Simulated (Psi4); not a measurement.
# SiS (SMILES [Si-]#[S+]), step by step

Wanted: a structure relaxation (r2SCAN-3c/def2-mTZVPP), then vibrational wavenumbers of SiS. 

The calculation is run with Psi4 1.11.

**Measured values to compare with.**

From NIST CCCBDB, for the gas: dipole moment 1.73 D.

From Huber and Herzberg, Constants of Diatomic Molecules, for the gas: bond length 1.92932 Å.

The runs below are set against these values where they give the same quantity.

## 1. The system as given

SiS: 2 atoms, total charge 0, spin state singlet. As SMILES, `[Si-]#[S+]`. Geometry: the measured bond length. The run starts from this shape.

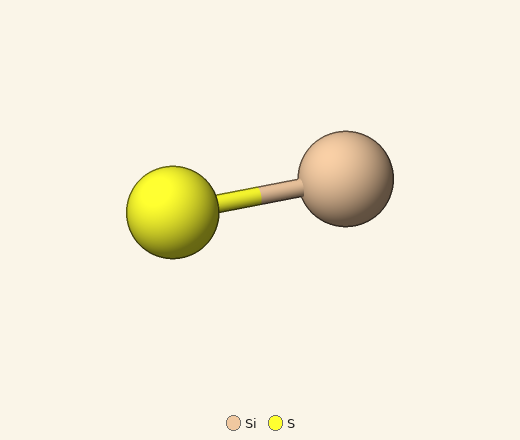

Viewed from a chosen angle; silicon light orange, sulfur yellow.

## 2. A geometry optimisation at r2SCAN-3c/def2-mTZVPP (density fitting) (run 1)

The input, calc.dat:

```
memory 1600 mb

molecule m {
  0 1
  Si     0.000000     0.000000     0.000000
  S      0.000000     0.000000     1.929321
}

set globals {
  geom_maxiter 60
}

e_tot, wfn = opt('r2scan-3c', return_wfn=True)
```

On the command line:

```
$ psi4 calc.dat calc.out -n 1
```

calc.out:

```text
Psi4 1.11 release

gradient() will perform analytic gradient computation.

   => Loading Basis Set <=

    Name: DEF2-MTZVPP
    Role: ORBITAL
    Keyword: BASIS

   => R2SCAN3C: Empirical Dispersion <=

        a1 =       0.420000
        a2 =       5.650000
       alp =      16.000000
        s6 =       1.000000
        s8 =       0.000000
        s9 =       2.000000
        ga =       2.000000
        gc =       1.000000
        wf =       6.000000

         ---------------------------------------------------------
                                   SCF
                              RKS Reference
                        1 Threads,   1525 MiB Core
         ---------------------------------------------------------

  ==> Geometry <==

    Molecular point group: c2v
    Full point group: C_inf_v

    Geometry (in Angstrom), charge = 0, multiplicity = 1:

       Center              X                  Y                   Z               Mass
    ------------   -----------------  -----------------  -----------------  -----------------
         SI           0.000000000000     0.000000000000    -1.028947783742    27.976926534650
         S            0.000000000000     0.000000000000     0.900373216258    31.972071174400

  Running in c2v symmetry.

  Rotational constants: A = ************  B =      0.30353  C =      0.30353 [cm^-1]
  Rotational constants: A = ************  B =   9099.53855  C =   9099.53855 [MHz]
  Nuclear repulsion =   61.439073741528752

  Charge       = 0
  Multiplicity = 1
  Electrons    = 30
  Nalpha       = 15
  Nbeta        = 15

  ==> Algorithm <==

  SCF Algorithm Type is DF.
  DIIS enabled.
  MOM disabled.
  Fractional occupation disabled.
  Guess Type is SAD.
  Energy threshold   = 1.00e-08
  Density threshold  = 1.00e-08
  Integral threshold = 1.00e-12

  ==> Primary Basis <==

  Basis Set: DEF2-MTZVPP
    Blend: DEF2-MTZVPP
    Number of shells: 22
    Number of basis functions: 54
    Number of Cartesian functions: 58
    Spherical Harmonics?: true
    Max angular momentum: 2

  ==> DFT Potential <==

   => LibXC <=

    Version 7.1.2

   => Composite Functional: R2SCAN3C <=

    Deriv               =              1
    GGA                 =           TRUE
    Meta                =           TRUE

    Exchange Hybrid     =          FALSE
    MP2 Hybrid          =          FALSE

   => Exchange Functionals <=

    1.0000   XC_MGGA_X_R2SCAN

   => Correlation Functionals <=

    1.0000   XC_MGGA_C_R2SCAN

   => LibXC Density Thresholds  <==

    XC_MGGA_C_R2SCAN:  1.00E-15
    XC_MGGA_X_R2SCAN:  1.00E-11

   => Molecular Quadrature <=

    Radial Scheme          =       TREUTLER
    Pruning Scheme         =           NONE
    Nuclear Scheme         =       TREUTLER

    Blocking Scheme        =         OCTREE
    BS radius alpha        =              1
    Pruning alpha          =              1
    Radial Points          =             75
    Spherical Points       =            302
    Total Points           =          42188
    Total Blocks           =            389
    Max Points             =            255
    Max Functions          =             53
    Weights Tolerance      =       1.00E-15

   => Loading Basis Set <=

    Name: (DEF2-MTZVPP AUX)
    Role: JKFIT
    Keyword: DF_BASIS_SCF

  ==> Integral Setup <==

  DFHelper Memory: AOs need 0.007 GiB; user supplied 0.972 GiB.
  SCF_SUBTYPE=INCORE selected. In-core MEM_DF algorithm will be used.
  Using in-core AOs.

  ==> MemDFJK: Density-Fitted J/K Matrices <==

    J tasked:                   Yes
    K tasked:                    No
    wK tasked:                   No
    Memory [MiB]:               995
    Algorithm:                 Core
    Schwarz Cutoff:           1E-12
    Mask sparsity (%):       0.4115
    Fitting Condition:        1E-10

   => Auxiliary Basis Set <=

  Basis Set: (DEF2-MTZVPP AUX)
    Blend: DEF2-UNIVERSAL-JKFIT
    Number of shells: 76
    Number of basis functions: 256
    Number of Cartesian functions: 310
    Spherical Harmonics?: true
    Max angular momentum: 4

  Cached 100.0% of DFT collocation blocks in 0.145 [GiB].

  Minimum eigenvalue in the overlap matrix is 6.9267214975E-03.
  Reciprocal condition number of the overlap matrix is 1.7774510958E-03.
    Using symmetric orthogonalization.

  ==> Pre-Iterations <==

  SCF Guess: Superposition of Atomic Densities via on-the-fly atomic UHF (no occupation information).

   -------------------------
    Irrep   Nso     Nmo
   -------------------------
     A1        26      26
     A2         4       4
     B1        12      12
     B2        12      12
   -------------------------
    Total      54      54
   -------------------------

  ==> Iterations <==

                           Total Energy        Delta E     RMS |[F,P]|

   @DF-RKS iter SAD:  -687.34236213219140   -6.87342e+02   0.00000e+00
   @DF-RKS iter   1:  -687.55141433709207   -2.09052e-01   1.39684e-02 DIIS/ADIIS
   @DF-RKS iter   2:  -686.98703994862535    5.64374e-01   2.95435e-02 DIIS/ADIIS
   @DF-RKS iter   3:  -687.59787334692044   -6.10833e-01   7.99436e-03 DIIS/ADIIS
   @DF-RKS iter   4:  -687.64438639817843   -4.65131e-02   2.73778e-03 DIIS/ADIIS
   @DF-RKS iter   5:  -687.64941785091958   -5.03145e-03   4.71126e-04 DIIS/ADIIS
   @DF-RKS iter   6:  -687.64958769144312   -1.69841e-04   1.16795e-04 DIIS/ADIIS
   @DF-RKS iter   7:  -687.64959896183814   -1.12704e-05   5.97171e-06 DIIS
   @DF-RKS iter   8:  -687.64959898845973   -2.66216e-08   3.58860e-07 DIIS
   @DF-RKS iter   9:  -687.64959898856580   -1.06070e-10   9.96156e-08 DIIS
   @DF-RKS iter  10:  -687.64959898857421   -8.41283e-12   6.09974e-09 DIIS
  Energy and wave function converged.

[... 24 lines left out ...]
    Final Occupation by Irrep:
[... 5 lines left out ...]
  @DF-RKS Final Energy:  -687.64959898857421
[... 3 lines left out ...]
    Nuclear Repulsion Energy =             61.4390737415287518
    One-Electron Energy =               -1073.4226773301481899
    Two-Electron Energy =                 370.8104304013975252
    DFT Exchange-Correlation Energy =     -46.4767179181143391
    Empirical Dispersion Energy =           0.0002921167619857
    VV10 Nonlocal Energy =                  0.0000000000000000
    Total Energy =                       -687.6495989885742119
[... 14 lines left out ...]
 Dipole X            :          0.0000000            0.0000000            0.0000000
 Dipole Y            :          0.0000000            0.0000000            0.0000000
 Dipole Z            :         -0.6101835            0.0013275           -0.6088560
[... 70 lines left out ...]
    Weights Tolerance      =       1.00E-15
[... 33 lines left out ...]
	                                 ==> Convergence Check <==
[... 1 line left out ...]
	Measures of convergence in internal coordinates in au.
[... 4 lines left out ...]
	   Step    Total Energy     Delta E     Max Force     RMS Force      Max Disp      RMS Disp   ~
[... 1 line left out ...]
	  Convergence Criteria     1.00e-06 *    3.00e-04 *             o    1.20e-03 *             o~
[... 71 lines left out ...]
    Weights Tolerance      =       1.00E-15
[... 42 lines left out ...]
                           Total Energy        Delta E     RMS |[F,P]|
[... 1 line left out ...]
   @DF-RKS iter   0:  -687.64518610457378   -6.87645e+02   8.99725e-04
   @DF-RKS iter   1:  -687.64971040527200   -4.52430e-03   1.85942e-04 DIIS/ADIIS
   @DF-RKS iter   2:  -687.64953912366241    1.71282e-04   5.15048e-04 DIIS/ADIIS
   @DF-RKS iter   3:  -687.64973593691684   -1.96813e-04   7.46227e-05 DIIS
   @DF-RKS iter   4:  -687.64973993708304   -4.00017e-06   1.25891e-05 DIIS
   @DF-RKS iter   5:  -687.64974006481975   -1.27737e-07   4.87198e-07 DIIS
   @DF-RKS iter   6:  -687.64974006495834   -1.38584e-10   1.98074e-07 DIIS
   @DF-RKS iter   7:  -687.64974006499494   -3.66072e-11   1.61105e-08 DIIS
   @DF-RKS iter   8:  -687.64974006499540   -4.54747e-13   2.00163e-09 DIIS
  Energy and wave function converged.
[... 6 lines left out ...]
    Final Occupation by Irrep:
[... 5 lines left out ...]
  @DF-RKS Final Energy:  -687.64974006499540
[... 3 lines left out ...]
    Nuclear Repulsion Energy =             61.0688881905794290
    One-Electron Energy =               -1072.6764808320394877
    Two-Electron Energy =                 370.4288005130919146
    DFT Exchange-Correlation Energy =     -46.4712338374769871
    Empirical Dispersion Energy =           0.0002859008497622
    VV10 Nonlocal Energy =                  0.0000000000000000
    Total Energy =                       -687.6497400649953988
[... 14 lines left out ...]
 Dipole X            :          0.0000000            0.0000000            0.0000000
 Dipole Y            :          0.0000000            0.0000000            0.0000000
 Dipole Z            :         -0.6284153            0.0013356           -0.6270798
[... 39 lines left out ...]
    Weights Tolerance      =       1.00E-15
[... 33 lines left out ...]
	                                 ==> Convergence Check <==
[... 1 line left out ...]
	Measures of convergence in internal coordinates in au.
[... 4 lines left out ...]
	   Step    Total Energy     Delta E     Max Force     RMS Force      Max Disp      RMS Disp
[... 1 line left out ...]
	  Convergence Criteria     1.00e-06 *    3.00e-04 *             o    1.20e-03 *             o
[... 60 lines left out ...]
    Weights Tolerance      =       1.00E-15
[... 24 lines left out ...]
  Minimum eigenvalue in the overlap matrix is 7.1067477638E-03.
  Reciprocal condition number of the overlap matrix is 1.8290413255E-03.
    Using symmetric orthogonalization.

  ==> Iterations <==

                           Total Energy        Delta E     RMS |[F,P]|

   @DF-RKS iter   0:  -687.64811407004572   -6.87648e+02   3.18252e-04
   @DF-RKS iter   1:  -687.64974857220398   -1.63450e-03   6.64207e-05 DIIS
   @DF-RKS iter   2:  -687.64972678631898    2.17859e-05   1.83594e-04 DIIS/ADIIS
   @DF-RKS iter   3:  -687.64975183549859   -2.50492e-05   2.65950e-05 DIIS
   @DF-RKS iter   4:  -687.64975234306007   -5.07561e-07   4.48724e-06 DIIS
   @DF-RKS iter   5:  -687.64975235937482   -1.63147e-08   1.89765e-07 DIIS
   @DF-RKS iter   6:  -687.64975235939789   -2.30784e-11   7.30471e-08 DIIS
   @DF-RKS iter   7:  -687.64975235940369   -5.79803e-12   5.47564e-09 DIIS
  Energy and wave function converged.

  ==> Post-Iterations <==

   Electrons on quadrature grid:
      Ntotal   =   30.0000009297 ; deviation = 9.297e-07

    Orbital Energies [Eh]
    ---------------------

    Doubly Occupied:

       1A1   -88.558178     2A1   -65.896295     3A1    -7.853115
       1B1    -5.795990     1B2    -5.795990     4A1    -5.795527
       5A1    -5.251581     2B2    -3.595769     2B1    -3.595769
       6A1    -3.589365     7A1    -0.678599     8A1    -0.412924
       3B1    -0.273725     3B2    -0.273725     9A1    -0.264679

    Virtual:

       4B1    -0.112092     4B2    -0.112092    10A1     0.032434
      11A1     0.143317     5B1     0.177017     5B2     0.177017
       1A2     0.202111    12A1     0.202113    13A1     0.214325
[... 9 lines of this table left out ...]
      24A1     2.159068    25A1     9.562998    26A1    18.311282

    Final Occupation by Irrep:
             A1    A2    B1    B2
    DOCC [     9,    0,    3,    3 ]
    NA   [     9,    0,    3,    3 ]
    NB   [     9,    0,    3,    3 ]

  @DF-RKS Final Energy:  -687.64975235940369

   => Energetics <=

    Nuclear Repulsion Energy =             60.9374264320627006
    One-Electron Energy =               -1072.4114082307369245
    Two-Electron Energy =                 370.2932403406165918
    DFT Exchange-Correlation Energy =     -46.4692945222852458
    Empirical Dispersion Energy =           0.0002836209391423
    VV10 Nonlocal Energy =                  0.0000000000000000
    Total Energy =                       -687.6497523594036920

Computation Completed

Properties will be evaluated at   0.000000,   0.000000,   0.000000 [a0]

Properties computed using the SCF density matrix

 Multipole Moments:

 ------------------------------------------------------------------------------------
     Multipole            Electronic (a.u.)      Nuclear  (a.u.)        Total (a.u.)
 ------------------------------------------------------------------------------------

 L = 1.  Multiply by 2.5417464519 to convert [e a0] to [Debye]
 Dipole X            :          0.0000000            0.0000000            0.0000000
 Dipole Y            :          0.0000000            0.0000000            0.0000000
 Dipole Z            :         -0.6349344            0.0013384           -0.6335960
 Magnitude           :                                                    0.6335960

 ------------------------------------------------------------------------------------

	total time  =          1 seconds =       0.02 minutes

         ------------------------------------------------------------
                                   SCF GRAD
         ------------------------------------------------------------

  ==> Geometry <==

    Molecular point group: c2v
    Full point group: C_inf_v

    Geometry (in Angstrom), charge = 0, multiplicity = 1:

       Center              X                  Y                   Z               Mass
    ------------   -----------------  -----------------  -----------------  -----------------
         SI           0.000000000000     0.000000000000    -1.037418257759    27.976926534650
         S            0.000000000000     0.000000000000     0.907785242461    31.972071174400

  Nuclear repulsion =   60.937426432062701

   => Molecular Quadrature <=

    Radial Scheme          =       TREUTLER
    Pruning Scheme         =           NONE
    Nuclear Scheme         =       TREUTLER

    Blocking Scheme        =         OCTREE
    BS radius alpha        =              1
    Pruning alpha          =              1
    Radial Points          =             75
    Spherical Points       =            302
    Total Points           =          42188
    Total Blocks           =            390
    Max Points             =            256
    Max Functions          =             53
    Weights Tolerance      =       1.00E-15

  -Total Gradient:
     Atom            X                  Y                   Z
    ------   -----------------  -----------------  -----------------
       1        0.000000000000     0.000000000000     0.000326609199
       2        0.000000000000     0.000000000000     0.000143744020

	total time  =          0 seconds =       0.00 minutes

    			-----------------------------------------

    			 OPTKING 3.0: for geometry optimizations

    			        with contributions from

    			-----------------------------------------

	                            ===> Fragment 1 <==

	 Z (Atomic Numbers)          Masses                          Geom
	      14.000000            27.976927          0.00000000  0.00000000 -1.96043638
	      16.000000            31.972071          0.00000000  0.00000000  1.71546549

	 - Coordinate -           - BOHR/RAD -       - ANG/DEG -
	 R(1,2)           =         3.675902           1.945204

	        --- Internal Coordinate Step in ANG or DEG, aJ/ANG or AJ/DEG ---
	-------------------------------------------------------------------------------
	           Coordinate      Previous         Force          Change          New
	           ----------      --------        ------          ------        ------
	               R(1,2)       1.94520        0.00075        0.00015       1.94535
	-------------------------------------------------------------------------------

	                                 ==> Convergence Check <==

	Measures of convergence in internal coordinates in au.

	Criteria marked as inactive (o), active & met (*), and active & unmet ( ).

	----------------------------------------------------------------------------------------------
	   Step    Total Energy     Delta E     Max Force     RMS Force      Max Disp      RMS Disp
	----------------------------------------------------------------------------------------------
	  Convergence Criteria     1.00e-06 *    3.00e-04 *             o    1.20e-03 *             o
	----------------------------------------------------------------------------------------------
	     3    -687.64975236   -1.23e-05      9.14e-05 *    9.14e-05 o    2.84e-04 *    2.84e-04 o  ~
	----------------------------------------------------------------------------------------------

Next Geometry in Ang
	Fragment 1 (Ang)

	   Si   0.0000000000   0.0000000000  -1.0374933582
	    S   0.0000000000   0.0000000000   0.9078603429

    Final optimized geometry and variables:
    Molecular point group: c2v
    Full point group: C_inf_v

    Geometry (in Angstrom), charge = 0, multiplicity = 1:

    SI           0.000000000000     0.000000000000    -1.037418257759
    S            0.000000000000     0.000000000000     0.907785242461

    Psi4 run time: 0:00:06.35

[set-up sections that repeat, and orbital energies of the middle runs, are left out above]
```

Standard output:

```text
Optimizer: Optimization complete!
```

Run time: 7.2 s. Hardware: 1 thread of AMD EPYC 9R45 (Zen 5), shared host; peak memory 0.39 GiB.

Steps, from the record of the run:

```tsv
step	energy from the first frame kept (eV)	largest force (eV/Å)
0	0.0000	0.5151
1	-0.0038	0.1446
2	-0.0042	0.0168
```

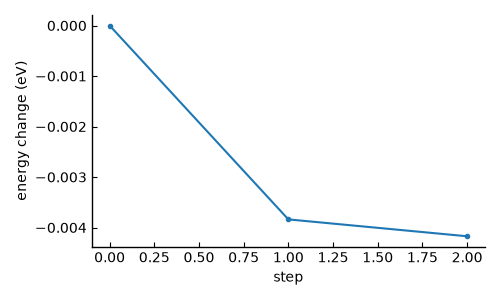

Energy along the run.

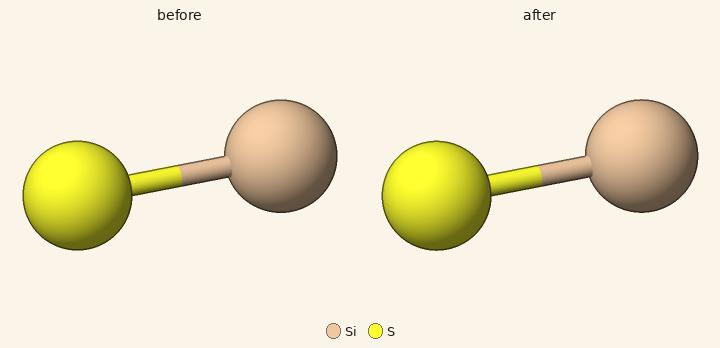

Before and after, at one scale.

After the run. Bond lengths: Si1–S2 1.945 Å.

## 3. Vibrational wavenumbers at r2SCAN-3c/def2-mTZVPP (density fitting) (run 2)

The input, ssi.in:

```
memory 1.6 GB

molecule m {
  0 1
  Si
  S 1 1.945203
  symmetry c1
}

set t 298.15
set rotational_symmetry_number 1

freq('r2scan-3c')
```

On the command line:

```
$ psi4 ssi.in ssi.out -n 1
```

ssi.out, shortened:

```text
[...]
  Running in c1 symmetry.
[...]
  Nuclear repulsion =   60.937442102484930
[...]
  Multiplicity = 1
[...]
  Nalpha       = 15
  Nbeta        = 15
[...]
    Number of basis functions: 54
[...]
   @DF-RKS iter   1:  -687.55127590615416   -2.22937e-01   8.08650e-03 ADIIS/DIIS
[...]
   @DF-RKS iter  10:  -687.64975169508034   -1.21645e-11   6.92855e-09 DIIS
[...]
  @DF-RKS Final Energy:  -687.64975169508034
   => Energetics <=
    Nuclear Repulsion Energy =             60.9589079955455162
    One-Electron Energy =               -1072.4547276669625262
    Two-Electron Energy =                 370.3153952730176570
    DFT Exchange-Correlation Energy =     -46.4696112927962446
    Empirical Dispersion Energy =           0.0002839961152590
    VV10 Nonlocal Energy =                  0.0000000000000000
    Total Energy =                       -687.6497516950803401
[...]
 Multipole Moments:
 ------------------------------------------------------------------------------------
     Multipole            Electronic (a.u.)      Nuclear  (a.u.)        Total (a.u.)
 ------------------------------------------------------------------------------------
 L = 1.  Multiply by 2.5417464519 to convert [e a0] to [Debye]
 Dipole X            :         -0.0000000            0.0000000           -0.0000000
 Dipole Y            :          0.0000000            0.0000000            0.0000000
 Dipole Z            :         -0.6338680            0.0013380           -0.6325300
 Magnitude           :                                                    0.6325300
[...]
  -Total Gradient:
     Atom            X                  Y                   Z
    ------   -----------------  -----------------  -----------------
       1       -0.000000000000     0.000000000000     0.000730148168
       2       -0.000000000001    -0.000000000000    -0.000258898049
[...]
  ==> Harmonic Vibrational Analysis <==
[...]
  Freq [cm^-1]                 741.7716
[...]
  IR activ [km/mol]            44.2718
[...]
  Total E_0, Enthalpy at 0 [K]                                                         -687.64806248 [Eh]
[...]
  Total H, Enthalpy at  298.15 [K]                                                     -687.64466087 [Eh]
[...]
  Total G, Gibbs energy at  298.15 [K]                                                 -687.67005266 [Eh]
[...]
```

Run time: 15 s. Hardware: 1 thread of AMD EPYC 9R45 (Zen 5), shared host; peak memory 0.38 GiB.

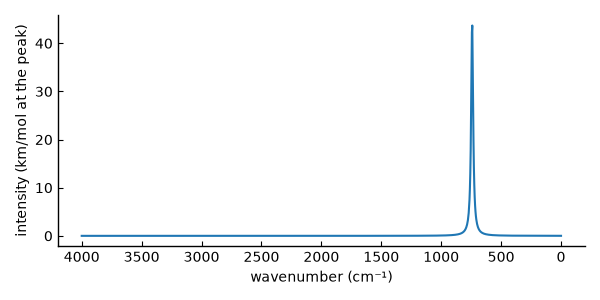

Harmonic infrared spectrum, unscaled, lines broadened by 10 cm⁻¹.

## 4. What came out

| quantity | value |
| --- | --- |
| run 1, r2SCAN-3c/def2-mTZVPP: total energy at the end | -687.64975 Eh |
| run 1, r2SCAN-3c/def2-mTZVPP: dipole moment | 1.61 D |
| run 1, r2SCAN-3c/def2-mTZVPP: HOMO energy | -7.20 eV |
| run 1, r2SCAN-3c/def2-mTZVPP: LUMO energy | -3.05 eV |
| run 1, r2SCAN-3c/def2-mTZVPP: HOMO–LUMO gap | 4.15 eV |
| run 1, r2SCAN-3c/def2-mTZVPP: bond length | 1.945 Å |
| run 2, r2SCAN-3c/def2-mTZVPP: harmonic wavenumber | 742 cm⁻¹ |
| run 2, r2SCAN-3c/def2-mTZVPP: zero-point energy | 4.4 kJ/mol |
| run 2, r2SCAN-3c/def2-mTZVPP: ideal-gas entropy at 298.15 K (symmetry number 1 as used) | 53.4 cal/(mol K) |

In words: The optimisation (run 1, r2SCAN-3c/def2-mTZVPP) took 3 steps and changed the energy by -0.004 eV. Experiment gives 1.73 D for the dipole moment (NIST CCCBDB), so the computed value is 0.12 D (7 %) too low. Experiment gives 1.929 Å for the bond length (Huber and Herzberg, Constants of Diatomic Molecules), so the computed value is 0.016 Å (0.8 %) too high. The one mode (run 2, r2SCAN-3c/def2-mTZVPP) is real, so the shape is a minimum at this level.
